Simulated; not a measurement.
## Charge state −3 of N_i (6-fold void) in Al3GaN4 (Pm)

Aim: the structure, spin and electronic states of N_i (6-fold void) in Al3GaN4 (Pm) with charge −3. The model is a cell of 96 host atoms with 1 N put in.

Method: plane-wave PAW DFT, PBEsol and r2SCAN; relaxation and single points of a defect supercell at fixed charge in a uniform background.

## (1) Set-up

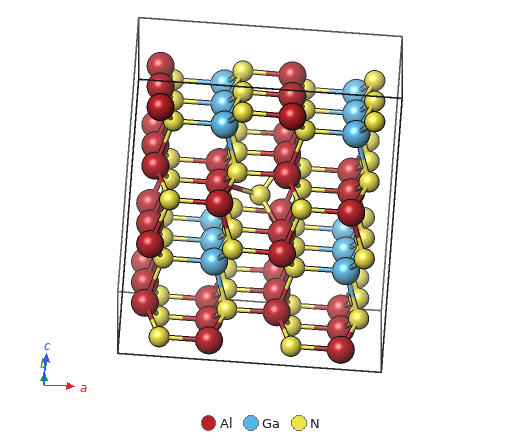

Start, viewed slightly off an axis; aluminium red, gallium blue, nitrogen yellow.

The cell holds 97 atoms: 36 Al, 12 Ga and 49 N. Its edges and angles: a = 10.087 Å, b = 9.390 Å, c = 10.836 Å, α = 90.0°, β = 90.0°, γ = 90.0°. It derives from Al3GaN4 (space group Pm). Nearest the centre at fractional (0.409, 0.288, 0.022): N97 at 0.00 Å, Al58 at 1.86 Å, Al67 at 1.86 Å, N24 at 1.86 Å, N15 at 1.86 Å, N54 at 2.03 Å, Al1 at 2.07 Å, Al74 at 2.47 Å. The cell carries charge −3.

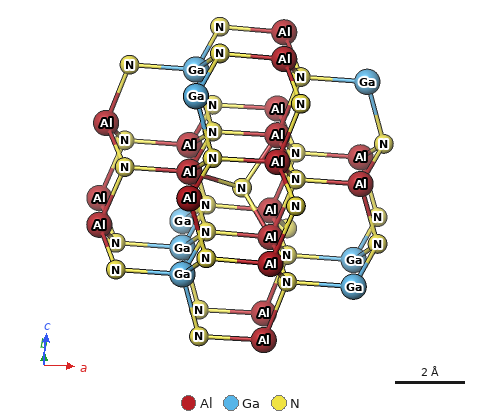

The atoms within 5 Å of the centre.

The host's dielectric constants go in as inputs: (4.99, 4.79, 4.80) for the electrons alone, (9.98, 8.63, 8.67) with the ions, from a response run on this crystal (DFPT, PBEsol) at that run's own cell.

The cell's shortest repeat is 9.4 Å.

Spin is on, and the cell's moment is fixed at 2 μB.

## (2) Relaxing the atoms, PBEsol

Each atom starts 0.05 Å or so off its site in a random direction. Forces are taken at one point at (¼, ¼, ¼). The cell holds 3 electrons more than the neutral one, with a uniform background that keeps it neutral on the whole. The moment is locked at 2 μB to get this spin state; other moments, where tried, are runs of their own.

qm3_M2.relax/input.yaml reads:

```yaml
crystal:
  lattice:
    - [5.04346018, 0.0, 0.00012639]
    - [0.0, 3.13005226, 0.0]
    - [-0.00322408, 0.0, 5.41800952]
  atoms:
    - { symbol: Al, position: [0.50022857, 0.5, 0.16733093] }
    - { symbol: Al, position: [0.00091951, 0.5, 0.83480524] }
    - { symbol: Al, position: [0.00108727, 0.0, 0.33169215] }
    - { symbol: Ga, position: [0.49941951, 0.0, 0.66620202] }
    - { symbol: "N", position: [0.11117457, 0.0, 0.66632662] }
    - { symbol: "N", position: [0.12245535, 0.5, 0.16715505] }
    - { symbol: "N", position: [0.6251239, 0.5, 0.84019356] }
    - { symbol: "N", position: [0.62319033, 0.0, 0.32629544] }
  supercell: [2, 3, 2]
  defects:
    - { interstitial: { symbol: "N", position: [0.408744, 0.288057, 0.022429] } }
total_charge: -3
basis:
  ecutwfc: 420
  xc_grid: 2
hamiltonian:
  xc: pbesol
kpoints:
  mp_grid: { grid: [1, 1, 1], shift: [0.25, 0.25, 0.25] }
magnetization:
  spin_polarized: true
  initial_magnetization: 2
  spin_locking: { lock_magnetization: hard }
scf:
  occupations: { method: fixed }
  max_iter: 100
output:
  forces: true
  charged_corrections: { epsilon: [4.99, 4.79, 4.8], static_epsilon: [9.98, 8.63, 8.67] }
relax:
  f_tol: 0.02
  max_steps: 80
  random_displacement: { amplitude: 0.05, seed: 6007 }
checkpoint:
  write: "../qm3_M2.relax.run"
  compress: false
  write_wavefunctions: true
  write_every: 100000
```

On the command line:

```sh
$ dft run input.yaml --threads 4 --pin off --max-ram 14131MiB --backend cpu --events-out ev --progress --plain --runs-dir out
```

Numbers of over 12 decimals in the logs are rounded to 6 here.

The log of the run:

```text
[... repeated set-up lines and file paths are left out, and long positions are rounded to six places ...]
Engine: dft, x86_64-unknown-linux-gnu
Pseudopotentials: kind: paw
Pseudopotential: Al, paw, valence charge 3, recommended cutoff 420 eV (normal), Al.paw
Pseudopotential: Ga, paw, valence charge 13, recommended cutoff 420 eV (normal), Ga.paw
Pseudopotential: N, paw, valence charge 5, recommended cutoff 420 eV (normal), N.paw
Functional definition: PBEsol
  exchange = pbesol_x
  correlation = pbesol_c
Crystal: 97 atoms, lattice volume = 1026.364 Å³
Basis set: ecut = 420 eV, 20007 PW (Γ), exchange–correlation on 144×128×150 points (8 copies of the dense FFT grid, shifted against one another)
Bands: 354, of which v1, the nominal top of the filled ones, is band 256 counted from 1 (255 counted from 0)
Symmetry: 1 space group operations
k-points: 1
Non-local potential: Al, projectors of the file, l = 0: 2, l = 1: 2, l = 2: 1
Non-local potential: Ga, projectors of the file, l = 0: 2, l = 1: 2, l = 2: 3, l = 3: 1
Non-local potential: N, projectors of the file, l = 0: 2, l = 1: 2, l = 2: 1
PAW form: soft (Blöchl's): semilocal exchange-correlation on the pseudo side does not see the compensation charge
PAW frozen core: Al, regenerated for the run's functional, and the local potential with it (the file was generated under x = pbe(κ = 0.804, μ = 0.219515), c = pbe(β = 0.066725))
PAW frozen core: Ga, regenerated for the run's functional, and the local potential with it (the file was generated under x = pbe(κ = 0.804, μ = 0.219515), c = pbe(β = 0.066725))
PAW frozen core: N, regenerated for the run's functional, and the local potential with it (the file was generated under x = pbe(κ = 0.804, μ = 0.219515), c = pbe(β = 0.066725))
PAW one-centre angular grid: Al, 110 points (default); XC on 64 Gauss nodes
PAW one-centre angular grid: Ga, 590 points (default); XC on 64 Gauss nodes
PAW one-centre angular grid: N, 110 points (default); XC on 64 Gauss nodes
Initial density: superposition of atomic densities (chi_scale 0.1, normalization cell, long waves kept (reshape's long-wave potential 0.27 eV rms))
Starting moments: Σ|m| = 2 μB on 97 of 97 sites
Initial wavefunctions: pseudopotential atomic-orbital guess
Functional: x = pbesol(κ = 0.804, μ = 0.123457), c = pbesol(β = 0.046)
SCF iter   1: F=—  HF=-82468.069227 eV  |F-HF|=—  |Δ(HF+E_count)|=         —  Δρ=5.80e-2 (↑5.76e-2 ↓5.80e-2)  dr2=1.57e2  dr2_m=3.96e-1  M=2.000 μB ∫|m|=2.023 μB  β_m=0.30  ethr=3.10e-3  ⟨swp⟩=5.0  Hψ=2134  notcnv=0  defer=186
preconditioner: auto → Resta (q_TF=auto, 2.430 Å⁻¹)  ε∞=3.9  [insulator: Δε(μ)=0.210 eV  Ē_g=15.452 eV  n_scr=252 (ndim 8)  ℏωp=26.2 eV  f_vac=0.000  ε∞_Penn≈3.9]
spin=Collinear: Resta preconditioning applied to the charge; magnetization (m = ρ↑ − ρ↓) channel mixes plain (no charge-response kernel on spin).
SCF iter   2: F=—  HF=-82433.536067 eV  |F-HF|=—  |Δ(HF+E_count)|=    3.45e1  Δρ=3.11e-2 (↑3.00e-2 ↓3.11e-2)  dr2=4.08e1  dr2_m=2.06e-1  M=2.000 μB ∫|m|=2.023 μB  β_m=0.44  ethr=3.10e-3  ⟨swp⟩=2.5  Hψ=1238  notcnv=0  defer=188
SCF iter   3: F=—  HF=-82422.156658 eV  |F-HF|=—  |Δ(HF+E_count)|=    1.14e1  Δρ=1.29e-2 (↑1.29e-2 ↓1.27e-2)  dr2=4.24e0  dr2_m=4.26e-2  M=2.000 μB ∫|m|=2.044 μB  β_m=0.62  ethr=3.10e-3  ⟨swp⟩=2.5  Hψ=1044  notcnv=0  defer=190
SCF iter   4: F=—  HF=-82422.132192 eV  |F-HF|=—  |Δ(HF+E_count)|=   2.45e-2  Δρ=1.31e-2 (↑8.97e-3 ↓1.31e-2)  dr2=1.08e1  dr2_m=6.76e-2  M=2.000 μB ∫|m|=2.064 μB  β_m=0.48  ethr=8.28e-4  ⟨swp⟩=3.0  Hψ=1036  notcnv=0  defer=191  recentre
SCF iter   5: F=—  HF=-82421.291752 eV  |F-HF|=—  |Δ(HF+E_count)|=   8.40e-1  Δρ=2.71e-3 (↑2.58e-3 ↓2.71e-3)  dr2=5.68e-1  dr2_m=3.09e-3  M=2.000 μB ∫|m|=2.075 μB  β_m=0.48  ethr=8.28e-4  ⟨swp⟩=2.5  Hψ=1134  notcnv=0  defer=192
SCF iter   6: F=—  HF=-82421.249624 eV  |F-HF|=—  |Δ(HF+E_count)|=   4.21e-2  Δρ=1.08e-3 (↑1.08e-3 ↓9.18e-4)  dr2=5.35e-2  dr2_m=1.51e-3  M=2.000 μB ∫|m|=2.081 μB  β_m=0.72  ethr=1.11e-4  ⟨swp⟩=2.0  Hψ=880  notcnv=0  defer=192
SCF iter   7: F=—  HF=-82421.257565 eV  |F-HF|=—  |Δ(HF+E_count)|=   7.94e-3  Δρ=1.21e-3 (↑3.54e-4 ↓1.21e-3)  dr2=3.12e-2  dr2_m=3.59e-3  M=2.000 μB ∫|m|=2.096 μB  β_m=0.75  ethr=1.04e-5  ⟨swp⟩=3.0  Hψ=830  notcnv=0  defer=192
SCF iter   8: F=—  HF=-82421.258178 eV  |F-HF|=—  |Δ(HF+E_count)|=   6.13e-4  Δρ=9.07e-4 (↑2.08e-4 ↓9.07e-4)  dr2=2.88e-2  dr2_m=1.39e-3  M=2.000 μB ∫|m|=2.104 μB  β_m=0.88  ethr=6.09e-6  ⟨swp⟩=2.0  Hψ=1039  notcnv=0  defer=192
SCF iter   9: F=—  HF=-82421.256644 eV  |F-HF|=—  |Δ(HF+E_count)|=   1.53e-3  Δρ=2.47e-4 (↑2.39e-4 ↓2.47e-4)  dr2=3.70e-3  dr2_m=1.72e-5  M=2.000 μB ∫|m|=2.107 μB  β_m=0.70  ethr=5.63e-6  ⟨swp⟩=2.0  Hψ=802  notcnv=0  defer=192
SCF iter  10: F=—  HF=-82421.256271 eV  |F-HF|=—  |Δ(HF+E_count)|=   3.74e-4  Δρ=1.96e-4 (↑5.34e-5 ↓1.96e-4)  dr2=4.16e-4  dr2_m=1.16e-4  M=2.000 μB ∫|m|=2.105 μB  β_m=0.66  ethr=7.23e-7  ⟨swp⟩=2.0  Hψ=1073  notcnv=0  defer=187
SCF iter  11: F=—  HF=-82421.256284 eV  |F-HF|=—  |Δ(HF+E_count)|=   1.27e-5  Δρ=4.10e-5 (↑3.59e-5 ↓4.10e-5)  dr2=2.61e-5  dr2_m=9.72e-6  M=2.000 μB ∫|m|=2.105 μB  β_m=0.82  ethr=8.12e-8  ⟨swp⟩=2.5  Hψ=959  notcnv=0  defer=187
SCF iter  12: F=—  HF=-82421.256299 eV  |F-HF|=—  |Δ(HF+E_count)|=   1.49e-5  Δρ=1.36e-5 (↑1.36e-5 ↓1.33e-5)  dr2=8.70e-6  dr2_m=2.86e-7  M=2.000 μB ∫|m|=2.104 μB  β_m=0.69  ethr=1.95e-9  ⟨swp⟩=4.0  Hψ=1746  notcnv=0
SCF iter  13: F=-82421.256296 eV  HF=-82421.256297 eV  |F-HF|=1.64e-6  |Δ(HF+E_count)|=   1.21e-6  Δρ=5.84e-6 (↑4.61e-6 ↓5.84e-6)  dr2=1.96e-6  dr2_m=2.31e-8  M=2.000 μB ∫|m|=2.104 μB  ethr=1.70e-9  ⟨swp⟩=3.0  Hψ=1724  notcnv=0
SCF 1 converged in 13 iterations: F = -82421.256296 eV  dr2 = 1.96e-6
  greatest PAW one-centre occupation: 0.996 electrons in one spin orbital (limit 2), on the Ga atom at site 27 (counted from 0), in its partial waves of l = 2
relax step   1: F+E_penalty+E_count = -82421.25629569 eV  Δ(F+E_penalty+E_count) = +0.000e0 eV  max|allowed force component| = 4.466e0 eV/Å  Δτ_max = 0.0000 Å  (13 SCF iters, dr2 threshold 1.00e-5 eV, accepted)
[... the SCF cycles and remarks between the steps are left out from here to the last step ...]
relax step   2: F+E_penalty+E_count = -82425.91421163 eV  Δ(F+E_penalty+E_count) = -4.658e0 eV  max|allowed force component| = 3.731e0 eV/Å  Δτ_max = 0.1481 Å  (8 SCF iters, dr2 threshold 1.00e-4 eV, accepted)
relax step   3: F+E_penalty+E_count = -82428.39043232 eV  Δ(F+E_penalty+E_count) = -2.476e0 eV  max|allowed force component| = 1.184e0 eV/Å  Δτ_max = 0.1948 Å  (7 SCF iters, dr2 threshold 1.00e-4 eV, accepted)
relax step   4: F+E_penalty+E_count = -82428.65923706 eV  Δ(F+E_penalty+E_count) = -2.688e-1 eV  max|allowed force component| = 4.679e-1 eV/Å  Δτ_max = 0.0753 Å  (6 SCF iters, dr2 threshold 1.00e-4 eV, accepted)
relax step   5: F+E_penalty+E_count = -82428.66670106 eV  Δ(F+E_penalty+E_count) = -7.464e-3 eV  max|allowed force component| = 3.721e-1 eV/Å  Δτ_max = 0.0596 Å  (6 SCF iters, dr2 threshold 2.21e-5 eV, accepted)
relax step   6: F+E_penalty+E_count = -82428.70225906 eV  Δ(F+E_penalty+E_count) = -3.556e-2 eV  max|allowed force component| = 1.369e-1 eV/Å  Δτ_max = 0.0468 Å  (6 SCF iters, dr2 threshold 2.16e-5 eV, accepted)
relax step   7: F+E_penalty+E_count = -82428.70427761 eV  Δ(F+E_penalty+E_count) = -2.019e-3 eV  max|allowed force component| = 5.058e-2 eV/Å  Δτ_max = 0.0133 Å  (6 SCF iters, dr2 threshold 2.54e-6 eV, accepted)
relax step   8: F+E_penalty+E_count = -82428.70364509 eV  Δ(F+E_penalty+E_count) = +6.325e-4 eV  max|allowed force component| = 6.365e-2 eV/Å  Δτ_max = 0.0205 Å  (8 SCF iters, rejected (line search))
SCF iter   1: F=—  HF=-82428.704950 eV  |F-HF|=—  |Δ(HF+E_count)|=         —  Δρ=4.63e-4 (↑2.95e-4 ↓4.63e-4)  dr2=2.10e-3  dr2_m=5.54e-4  M=2.000 μB ∫|m|=2.093 μB  β_m=0.30  ethr=4.14e-6  ⟨swp⟩=5.0  Hψ=1391  notcnv=0  defer=192
SCF iter   2: F=—  HF=-82428.704923 eV  |F-HF|=—  |Δ(HF+E_count)|=   2.71e-5  Δρ=3.24e-4 (↑2.10e-4 ↓3.24e-4)  dr2=9.86e-4  dr2_m=2.90e-4  M=2.000 μB ∫|m|=2.093 μB  β_m=0.63  ethr=4.10e-7  ⟨swp⟩=2.0  Hψ=1020  notcnv=0  defer=191
SCF iter   3: F=—  HF=-82428.705001 eV  |F-HF|=—  |Δ(HF+E_count)|=   7.80e-5  Δρ=6.36e-5 (↑3.81e-5 ↓6.36e-5)  dr2=7.91e-5  dr2_m=7.35e-6  M=2.000 μB ∫|m|=2.093 μB  β_m=0.59  ethr=1.93e-7  ⟨swp⟩=2.0  Hψ=1033  notcnv=0  defer=186
SCF iter   4: F=—  HF=-82428.705126 eV  |F-HF|=—  |Δ(HF+E_count)|=   1.25e-4  Δρ=1.84e-5 (↑1.40e-5 ↓1.84e-5)  dr2=4.58e-6  dr2_m=7.33e-7  M=2.000 μB ∫|m|=2.093 μB  β_m=0.74  ethr=1.55e-8  ⟨swp⟩=2.0  Hψ=958  notcnv=0  defer=186
SCF iter   5: F=—  HF=-82428.705126 eV  |F-HF|=—  |Δ(HF+E_count)|=   3.75e-8  Δρ=5.30e-6 (↑3.42e-6 ↓5.30e-6)  dr2=6.77e-7  dr2_m=4.75e-8  M=2.000 μB ∫|m|=2.093 μB  β_m=0.69  ethr=8.94e-10  ⟨swp⟩=2.0  Hψ=1033  notcnv=0  defer=186
iter 6 did not close the SCF: its close was put off for a magnetic moment that had not settled (scf_convergence_deferred on its scf_iter line)
SCF iter   6: F=-82428.705126 eV  HF=-82428.705126 eV  |F-HF|=1.05e-8  |Δ(HF+E_count)|=   9.25e-8  Δρ=1.55e-6 (↑1.55e-6 ↓1.40e-6)  dr2=4.77e-8  dr2_m=6.64e-9  M=2.000 μB ∫|m|=2.093 μB  β_m=0.75  ethr=1.95e-11  ⟨swp⟩=2.0  Hψ=2227  notcnv=0
SCF iter   7: F=-82428.705126 eV  HF=-82428.705126 eV  |F-HF|=6.11e-10  |Δ(HF+E_count)|=   6.24e-9  Δρ=4.62e-7 (↑4.12e-7 ↓4.62e-7)  dr2=4.45e-9  dr2_m=7.00e-10  M=2.000 μB ∫|m|=2.093 μB  ethr=9.31e-12  ⟨swp⟩=1.0  Hψ=1748  notcnv=0
SCF 9 converged in 7 iterations: F = -82428.705126 eV  dr2 = 4.45e-9
relax step   9: F+E_penalty+E_count = -82428.70512602 eV  Δ(F+E_penalty+E_count) = -8.484e-4 eV  max|allowed force component| = 9.226e-3 eV/Å  Δτ_max = 0.0079 Å  (7 SCF iters, accepted)
NSCF: frozen V_eff on 1 k-points
the band table was solved once a step of the walk had ended and its energy, with any forces and stress, was formed, with the checks that follow a solve (3327 applications of the Hamiltonian). They found nothing against the state; [...]
SCF converged after 7 iterations
Stability checked in part: among states of this total moment the steps that led to this state did not find it unstable. No probe was made; neither looks for a lower state of another moment (fixed_total_moment; see scf.lower_state_search)
Magnetization: 2.0000 μB (257.0000 up, 255.0000 down)
Absolute magnetization: 2.0778 μB (∫|ρ↑−ρ↓|, with the PAW one-centre terms)
Spin contamination: 0.0030 ħ² per cell (⟨S²⟩ above its minimum at these occupations)
Per-site moments (μB) at R_I (Å): [(0.000542373, 0.801684), (0.000821801, 0.771765), (0.00151699, 0.782817), [... 94 left out ...]
Free energy (F): -82428.705126 eV
Harris-Foulkes:  -82428.705126 eV  (|F-HF|=6.11e-10)
Internal energy: -82428.705126 eV  (E = F + TS)
E sigma→0 (E₀):  -82428.705126 eV
Fermi energy:    11.169983 (↑ 11.949353, ↓ 9.282168) eV
--- Per-component energies (eV) ---
  E_band       = 348.906185
  E_kinetic    = 8871.487038
  E_local      = -38089.617006  (includes V_loc(G=0)·N_el)
  E_nonlocal   = 7769.038487
  E_hartree    = 16749.752857
  E_xc         = -5254.508885
  E_vxc        = -5600.096134  (∫ρ·V_xc dr)
  E_paw        = -45833.431958  (= ΣΔE_a)
  E_vpaw       = -6101.414924  (= ΣTr[D̂ρ^β])
  E_aug_tail   = 0.003654  (compensation charges beyond the density's cutoff)
  E_ewald      = -26653.850893
  E_core_change = 12.421581  (= ΣΔE_core)
  E_smearing   = -0.000000  (= −TS)
  E_closure    = 0.000000  (closes the sum)
  E_deformation_potential = -52.490054  (in the stress; not in F)
  Σ components = -82428.705126   (vs F -82428.705126, Δ=0.00e0)
--- Forces (eV/Å), atoms counted from 1 ---
  atom   1  Al    -0.00050187     0.00018610     0.00076163
  atom   2  Al    -0.00000753     0.00212096    -0.00073734
  [... 12 atoms left out ...]
  atom  15  N     -0.00124625    -0.00922590    -0.00452213
  [... 8 atoms left out ...]
  atom  24  N     -0.00162414     0.00314854    -0.00172938
  [... 6 atoms left out ...]
  atom  31  N      0.00410512     0.00074621    -0.00354435
  [... 22 atoms left out ...]
  atom  54  N     -0.00000713     0.00512130    -0.00295611
  [... 3 atoms left out ...]
  atom  58  Al    -0.00118999     0.00077196    -0.00387592
  [... 8 atoms left out ...]
  atom  67  Al     0.00189199    -0.00359082     0.00297683
  [... 6 atoms left out ...]
  atom  74  Al     0.00234869    -0.00202028     0.00096479
  [... 2 atoms left out ...]
  atom  77  N     -0.00075354    -0.00011236     0.00010094
  [... 19 atoms left out ...]
  atom  97  N     -0.00199450     0.00152414     0.00189245
  max |Σ_I F_I| component: 3.35e-5 eV/Å
--- Charged-cell corrections in eV (Makov–Payne, q = -3.000 e, ε = [9.980, 8.630, 8.670]) ---
  F (periodic)     = -82428.705126  (uncorrected; the corrections below are reported, never added to it)
  E_corr1          = +1.995180  (monopole, q²α_M/2ε̄L, of the cell on which ε is isotropic)
  F Makov-Payne    = -82426.709946  (F + E_corr1; no measured alignment; for a localised charge, not one spread in a band: unchecked)
  no potential alignment in this run, which stands beside a crystal: run the host's input off dft write-host-input, and read the two finished runs by dft place-levels (neither reads a slab, a wire or a sheet, whose cell leaves a vacuum)
--- Band table (eV) ---
  k-point 0 ↑: bands = ["-7.5439", "-7.2513", "-7.1298", "-7.0925", [... 346 left out ...] "17.6322", "17.6535", "17.7154", "17.8014"]
  k-point 0 ↓: bands = ["-7.5048", "-7.1689", "-7.1090", "-7.0649", [... 346 left out ...] "17.6639", "17.6849", "17.7518", "17.8296"]
--- Relaxed structure (9 steps of the walk, 8 accepted, 0 SCFs on fresh bases) ---
  F+E_penalty+E_count = -82428.70512602 eV   max|allowed force component| = 9.226e-3 eV/Å
  atoms:
    - { symbol: Al, position: [0.270345, 0.185673, 0.074407] }
    - { symbol: Al, position: [-0.002043, 0.165329, 0.418472] }
    [... 12 atoms left out ...]
    - { symbol: N, position: [0.296117, 0.146965, 0.899873] }
    [... 8 atoms left out ...]
    - { symbol: N, position: [0.294071, 0.345857, 0.187965] }
    [... 6 atoms left out ...]
    - { symbol: N, position: [0.303822, 0.501100, 0.917835] }
    [... 22 atoms left out ...]
    - { symbol: N, position: [0.576122, 0.158798, 0.088658] }
    [... 3 atoms left out ...]
    - { symbol: Al, position: [0.492106, 0.170458, 0.914005] }
    [... 8 atoms left out ...]
    - { symbol: Al, position: [0.493435, 0.340005, 0.164474] }
    [... 6 atoms left out ...]
    - { symbol: Al, position: [0.495604, 0.474326, 0.929324] }
    [... 2 atoms left out ...]
    - { symbol: N, position: [0.566710, 0.329238, 0.819806] }
    [... 19 atoms left out ...]
    - { symbol: N, position: [0.422055, 0.309014, 0.012984] }
```

The job ended after 3.1 min (4 threads of Intel Xeon Platinum 8488C (Sapphire Rapids), shared host; peak memory 3.9 GiB; 12 min of CPU time).

Step by step:

| step | energy less that of the first step (eV) | largest force component (eV/Å) |
| --- | --- | --- |
| 1 | 0.0000 | 4.4664 |
| 2 | -4.6579 | 3.7314 |
| 3 | -7.1341 | 1.1843 |
| 4 | -7.4029 | 0.4679 |
| 5 | -7.4104 | 0.3721 |
| 6 | -7.4460 | 0.1369 |
| 7 | -7.4480 | 0.0506 |
| 8 | -7.4473 | 0.0636 |
| 9 | -7.4488 | 0.0092 |

Relaxation step 8 was tried and not accepted.

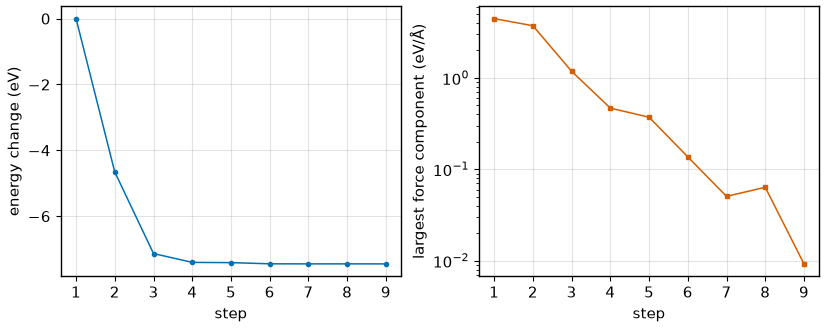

Energy and largest force along the relaxation.

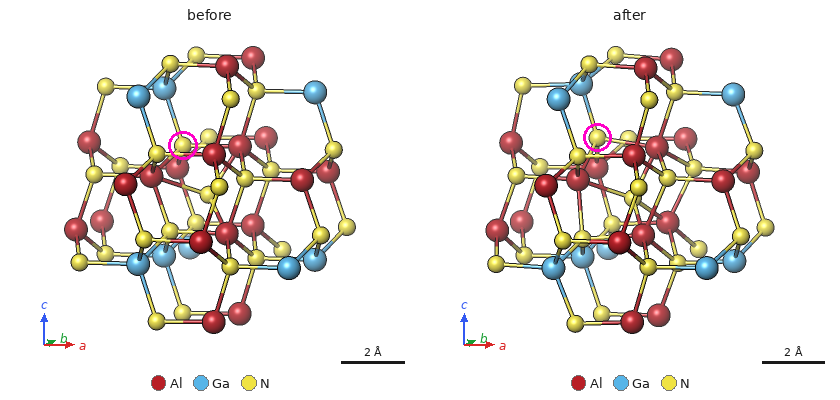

Before and after: the atoms that start within 5 Å of the centre. N24, which moves most, is ringed if it is among them.

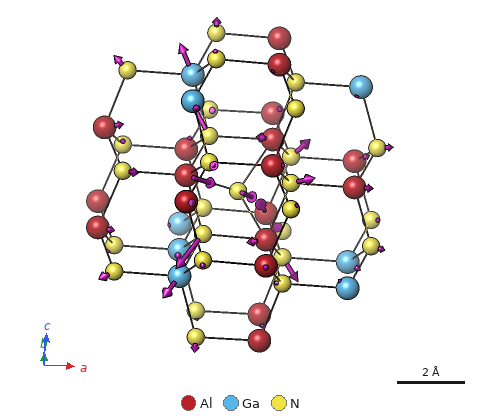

Displacements in the relaxation from the typed sites near the centre, exaggerated, the mean shift taken out; the longest in the cell stands for 0.35 Å.

The atoms that moved most (Å, from the sites as typed, ahead of the random displacement, the mean shift of all atoms taken out):

| atom | dx | dy | dz | length |
| --- | --- | --- | --- | --- |
| N24 | -0.182 | 0.118 | 0.275 | 0.350 |
| N15 | -0.171 | -0.185 | -0.213 | 0.330 |
| Al1 | 0.199 | 0.178 | -0.094 | 0.283 |
| Al74 | -0.054 | -0.241 | 0.135 | 0.282 |
| N97 | 0.129 | 0.197 | -0.096 | 0.254 |
| Ga20 | -0.090 | 0.032 | 0.180 | 0.204 |
| Ga12 | -0.092 | -0.147 | -0.104 | 0.202 |
| N77 | 0.107 | -0.039 | -0.139 | 0.179 |

The largest force component ends at 0.0092 eV/Å, within the tolerance of 0.02 eV/Å. The energy fell by 7.45 eV, counted from the randomly displaced start.

Neighbours of N97 at the end:

| atom | distance (Å) |
| --- | --- |
| Al67 | 1.816 |
| Al58 | 1.828 |
| Al74 | 1.945 |
| Al1 | 2.032 |
| N54 | 2.253 |
| N24 | 2.320 |
| N15 | 2.330 |
| N31 | 2.395 |

[end of part 1 of 2]

[Logs are printed without paths, hosts, clocks, repeated set-up lines and the standing remarks that a program may print on its own settings, such as how far it seeks lower states.]

[Hosts, paths, dates, database ids (printed as entryN), source tags and the programs' standing remarks are cut or masked in the printed files.]

[A defect's name tells the site on which it was built; relaxed atoms can leave that site.]

[For some hosts the program warned that the k-mesh of the response run may be too coarse for force constants and the static dielectric constant; such warnings are not shown here.]
